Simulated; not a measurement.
# Energy loss in Si

Si in the cubic space group Fd3̄m; a = 5.427 Å. The program computed the response with PBE, for independent particles, on a mesh of 10 × 10 × 10 k-points, with Gaussian lines of 0.33 eV full width, widened afterwards by a Gaussian of 0.60 eV.

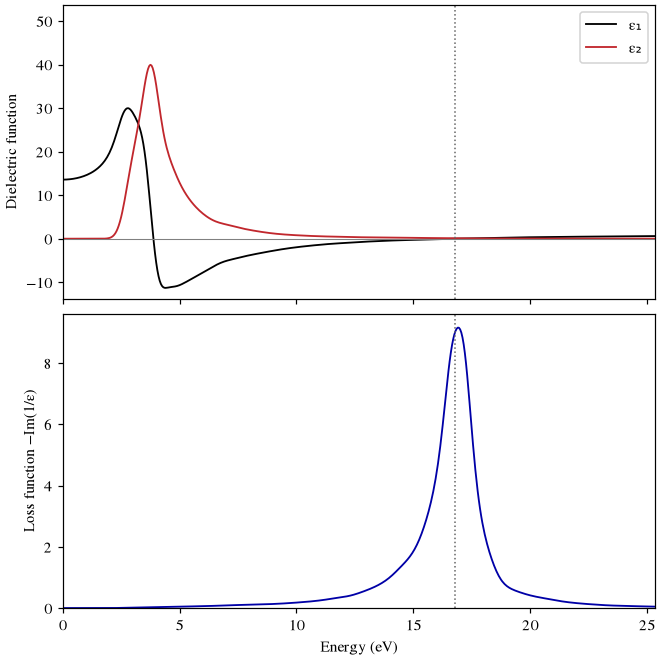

Of all losses up to 25 eV, where the spectrum ends, a fast electron suffers those of about 16.9 eV most readily: there the loss function peaks. Close by, at 16.8 eV (dotted), ε₁ rises through zero while ε₂ has fallen to 0.11: the mark of a plasmon. As many free electrons as the outer s and p shells hold (8 in a cell of 40.0 Å³) would oscillate at 16.6 eV, close to the peak.

All this is for vanishing momentum transfer. Local fields are left out.

The crystal structure behind this run, an ordinary form of Si, was measured under non-ambient conditions.

The run (SCF and optical response, PBE, Si, 2 atoms, k-mesh 7×7×7, cutoff 420 eV, dense mesh 10×10×10) took 4.2 s on 2 threads of Intel Xeon Platinum 8488C (Sapphire Rapids), shared host.
